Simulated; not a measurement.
# BeMg− (doublet): one geometry, many settings at distance Be1–Mg2 = 3.235 Å

What do other methods and options give for BeMg− (doublet) at this geometry, and how long do they take?

The runs use an electronic-structure code, Gaussian basis; the settings change from run to run.

22 further runs of the same task are left out: 2 for a known fault of the program, 19 that didn't finish, 1 set aside as unsound or not needed.

## Step 1: What is computed

The geometry derives from a PBE0/def2-TZVPD stationary point (not a proven minimum). One bond is set to the value named and the two fragments are kept rigid.

2 atoms, charge -1, spin multiplicity 2.

Atoms are counted from 1 here; the program's logs count them from 0.

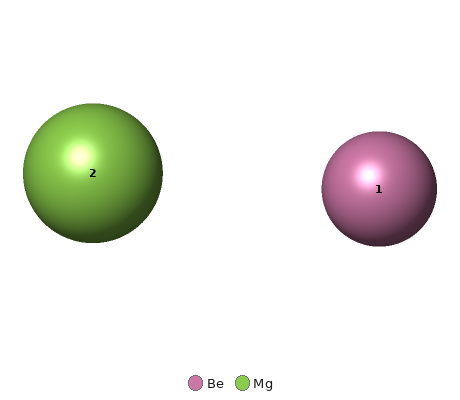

The geometry (beryllium pink, magnesium green); atoms are numbered from 1 in the order of the file.

## Step 2: MP2 on ROHF/cc-pVDZ

in.yaml reads:

```yaml
crystal:
  periodic: [false, false, false]
  atoms:
    - {symbol: Be, position_ang: [0.000000, 0.000000, 0.000000]}
    - {symbol: Mg, position_ang: [0.000000, 0.000000, 3.235000]}
basis:
  gaussian: {orbitals: cc-pVDZ}
total_charge: -1
magnetization: {spin_polarized: false, initial_magnetization: 1}
hamiltonian: {pseudopotentials: {relativity: none}}
correlation: {method: mp2, electrons: outside_noble_gas}
```

Launch:

```sh
$ dft run in.yaml --threads 1 --pin off --events-out ev --progress --plain --max-ram 2393MiB
```

Output, shortened:

```text
Functional definition: HF
  name "HF"
  cite "Fock, Z. Phys. 61, 126 (1930) doi:10.1007/BF01340294"
  parent pbe
[...]
294 factors; integrals over basis functions are off by at most 1.1e-3 eV
[...]
mean field -5827.57779285 eV, -214.1595338133 hartree, gradient 1.3e-6 eV, S^2 0.750000; 14 other end points of the search recorded, 0 dependent functions left out
[...]
6 core orbitals not correlated: weight in the atoms' cores, before any rotation towards them, 1.000 or more for the frozen orbitals, at most 0.000 for the correlated occupied ones
reference -5827.57779285 eV, -214.1595338133 hartree; 3, 2 occupied and 23, 24 virtual orbitals, 294 factors
second order -1.53696641 eV of doubles, -0.06101507 eV of singles
Total energy: -5829.17577433 eV, -214.2182585494 hartree
```

Run time: 1.2 s. Hardware: 1 thread of Arm Neoverse V1, shared host.

## Step 3: CCSD on ROHF/x2c-TZVPPall

in.yaml reads:

```yaml
crystal:
  periodic: [false, false, false]
  atoms:
    - {symbol: Be, position_ang: [0.000000, 0.000000, 0.000000]}
    - {symbol: Mg, position_ang: [0.000000, 0.000000, 3.235000]}
basis:
  gaussian: {orbitals: x2c-TZVPPall}
total_charge: -1
magnetization: {spin_polarized: false, initial_magnetization: 1}
correlation: {method: ccsd, electrons: outside_noble_gas}
scf: {lower_state_search: off}
```

Launched as before.

Output, shortened:

```text
Functional definition: HF
  name "HF"
  cite "Fock, Z. Phys. 61, 126 (1930) doi:10.1007/BF01340294"
  parent pbe
[...]
436 factors; integrals over basis functions are off by at most 6.1e-4 eV
[...]
mean field -5835.99937253 eV, -214.4690211579 hartree, gradient 1.8e-6 eV, S^2 0.750000; 0 other end points of the search recorded, 0 dependent functions left out
6 core orbitals not correlated: weight in the atoms' cores, before any rotation towards them, 1.000 or more for the frozen orbitals, at most 0.000 for the correlated occupied ones
reference -5835.99937253 eV, -214.4690211579 hartree; 3, 2 occupied and 42, 43 virtual orbitals, 436 factors
second order -1.63458787 eV of doubles, -0.05919213 eV of singles
cycle   1  -2.16375268 eV  change   -4.7e-1 eV  update   9.9e-2
[...]
cycle  13  -2.48959165 eV  change    5.4e-6 eV  update   4.5e-6
Total energy: -5838.48896418 eV, -214.5605119635 hartree
Relativity: scalar
Checks for a lower state left out: stability, starts, cluster_reference, orbital_swaps, neighbouring_geometries, increment
```

Run time: 0.57 s. Hardware: 1 thread of Arm Neoverse V1, shared host.

From the report: correlation -2.4896 eV; T1 0.044; largest double amplitude 0.08.

## Step 4: CASSCF(1,2)/6-31++G**

in.yaml reads:

```yaml
crystal:
  periodic: [false, false, false]
  atoms:
    - {symbol: Be, position_ang: [0.000000, 0.000000, 0.000000]}
    - {symbol: Mg, position_ang: [0.000000, 0.000000, 3.235000]}
basis:
  gaussian: {orbitals: "6-31++G**"}
total_charge: -1
magnetization: {spin_polarized: false, initial_magnetization: 1}
correlation: {active_space: {window: {electrons: 1, orbitals: 2}}}
```

The command is unchanged.

Output, shortened:

```text
Functional definition: HF
  name "HF"
  cite "Fock, Z. Phys. 61, 126 (1930) doi:10.1007/BF01340294"
  parent pbe
[...]
334 factors; integrals over basis functions are off by at most 4.5e-4 eV
[...]
mean field -5827.39133162 eV, -214.1526814893 hartree, gradient 4.8e-6 eV, S^2 0.750000; 15 other end points of the search recorded, 0 dependent functions left out
reference -5827.39133162 eV, -214.1526814893 hartree; 9, 8 occupied and 33, 34 virtual orbitals, 334 factors
state -5827.39133162 eV, -214.1526814893 hartree
Total energy: -5827.39133162 eV, -214.1526814893 hartree
```

It took 1.4 s on 1 thread of Arm Neoverse V1, shared host.

From the report: 2 determinants; active occupations 1.00, 0.00. With so small a space the active step adds no correlation: the energy is the mean field's.

## Step 5: CASCI(3,2)/def2-SVP

in.yaml reads:

```yaml
crystal:
  periodic: [false, false, false]
  atoms:
    - {symbol: Be, position_ang: [0.000000, 0.000000, 0.000000]}
    - {symbol: Mg, position_ang: [0.000000, 0.000000, 3.235000]}
basis:
  gaussian: {orbitals: def2-SVP}
total_charge: -1
magnetization: {spin_polarized: false, initial_magnetization: 1}
correlation: {active_space: {window: {electrons: 3, orbitals: 2}, fixed_orbitals: true}}
accuracy: high
scf: {lower_state_search: off}
output: {forces: true}
```

The command is unchanged.

Output, shortened:

```text
Functional definition: HF
  name "HF"
  cite "Fock, Z. Phys. 61, 126 (1930) doi:10.1007/BF01340294"
  parent pbe
[...]
505 factors; integrals over basis functions are off by at most 3.1e-9 eV
[...]
mean field -5825.19680618 eV, -214.0720341668 hartree, gradient 1.5e-9 eV, S^2 0.750000; 1 other end points of the search recorded, 0 dependent functions left out
reference -5825.19680618 eV, -214.0720341668 hartree; 9, 8 occupied and 18, 19 virtual orbitals, 505 factors
state -5825.19680618 eV, -214.0720341668 hartree
[...]
Total energy: -5825.19680618 eV, -214.0720341668 hartree
Atom 0 at     0.000000     0.000000     0.000000 Å, force    -0.000000     0.000000     0.068516 eV/Å
Atom 1 at     0.000000     0.000000     3.235000 Å, force    -0.000000    -0.000000    -0.068516 eV/Å
Dipole moment:    -0.000000    -0.000000     0.617180 e Å
Checks for a lower state left out: starts, cluster_reference, orbital_swaps, neighbouring_geometries, increment
```

Wall time 0.39 s (1 thread of Arm Neoverse V1, shared host).

From the report: 2 determinants; active occupations 2.00, 1.00. With so small a space the active step adds no correlation: the energy is the mean field's.

## Step 6: CCSDT(Q) on UHF/aug-cc-pVDZ

in.yaml reads:

```yaml
crystal:
  periodic: [false, false, false]
  atoms:
    - {symbol: Be, position_ang: [0.000000, 0.000000, 0.000000]}
    - {symbol: Mg, position_ang: [0.000000, 0.000000, 3.235000]}
basis:
  gaussian: {orbitals: aug-cc-pVDZ}
total_charge: -1
magnetization: {spin_polarized: true, initial_magnetization: 1}
correlation: {method: ccsdt_q, electrons: outside_noble_gas, diis_vectors: 2}
```

Launched as before.

Output, shortened:

```text
Functional definition: HF
  name "HF"
  cite "Fock, Z. Phys. 61, 126 (1930) doi:10.1007/BF01340294"
  parent pbe
[...]
841 factors; integrals over basis functions are off by at most 1.5e-7 eV
[...]
mean field -5827.96430598 eV, -214.1737379086 hartree, gradient 4.7e-6 eV, S^2 1.067759; 37 other end points of the search recorded, 0 dependent functions left out
determinant -5827.96430598 eV, -214.1737379086 hartree, with singles and doubles -5830.32726032 eV, -214.2605748792 hartree
determinant -5827.94546516 eV, -214.1730455213 hartree, with singles and doubles -5830.34188193 eV, -214.2611122131 hartree
determinant -5827.88798723 eV, -214.1709332464 hartree, with singles and doubles -5830.27622166 eV, -214.2586992427 hartree
determinant -5827.86452467 eV, -214.1700710133 hartree, with singles and doubles -5830.27730505 eV, -214.2587390566 hartree
[...]
determinant -5827.86452467 eV, -214.1700710133 hartree, with singles and doubles -5830.26094002 eV, -214.2581376529 hartree
determinant -5827.82630784 eV, -214.1686665706 hartree, with singles and doubles -5830.28173330 eV, -214.2589017919 hartree
determinant -5827.81694879 eV, -214.1683226317 hartree, with singles and doubles -5830.28476570 eV, -214.2590132307 hartree
[...]
6 core orbitals not correlated: weight in the atoms' cores, before any rotation towards them, 1.000 or more for the frozen orbitals, at most 0.000 for the correlated occupied ones
reference -5827.81694879 eV, -214.1683226317 hartree; 3, 2 occupied and 41, 42 virtual orbitals, 841 factors
second order -1.70644001 eV of doubles, -0.00000000 eV of singles
cycle   1  -2.15415196 eV  change   -4.5e-1 eV  update   1.1e-1
[...]
cycle  31  -2.62944078 eV  change   -3.0e-8 eV  update   5.8e-7
perturbative correction -0.00778609 eV, -0.0002861334 hartree
Total energy: -5830.45417565 eV, -214.2652389314 hartree
```

It took 45 s on 1 thread of Arm Neoverse V1, shared host.

From the report: ⟨S²⟩ of the determinant 0.766 (pure doublet: 0.75); correlation -2.6372 eV; T1 0.045; largest double amplitude 0.09.

## Step 7: All runs side by side

Where basis and cores are those of an earlier FCI/aug-cc-pVDZ run (-5830.4559 eV), and the state is the same kind, the miss against it is given.

```csv
level,correlated,functions,energy (eV),from FCI (meV),time
MP2 on ROHF/cc-pVDZ,outside noble gas,32,-5829.1758,,1.2 s
CCSD on ROHF/x2c-TZVPPall,outside noble gas,51,-5838.4890,,0.57 s
"CASSCF(1,2)/6-31++G**",,42,-5827.3913,,1.4 s
"CASCI(3,2)/def2-SVP",,27,-5825.1968,,0.39 s
CCSDT(Q) on UHF/aug-cc-pVDZ,outside noble gas,50,-5830.4542,1.7,45 s
```

## Step 8: Summary of results

```
quantity                              value
    runs                                  5
quickest        CASCI(3,2)/def2-SVP, 0.39 s
 slowest  CCSDT(Q) on UHF/aug-cc-pVDZ, 45 s
```

**Reading.** Total energies in different bases, with other cores or another treatment of relativity can't be set against each other. CCSDT(Q) on UHF/aug-cc-pVDZ took 115 times as long as CASCI(3,2)/def2-SVP; the jobs differ in more than the method.
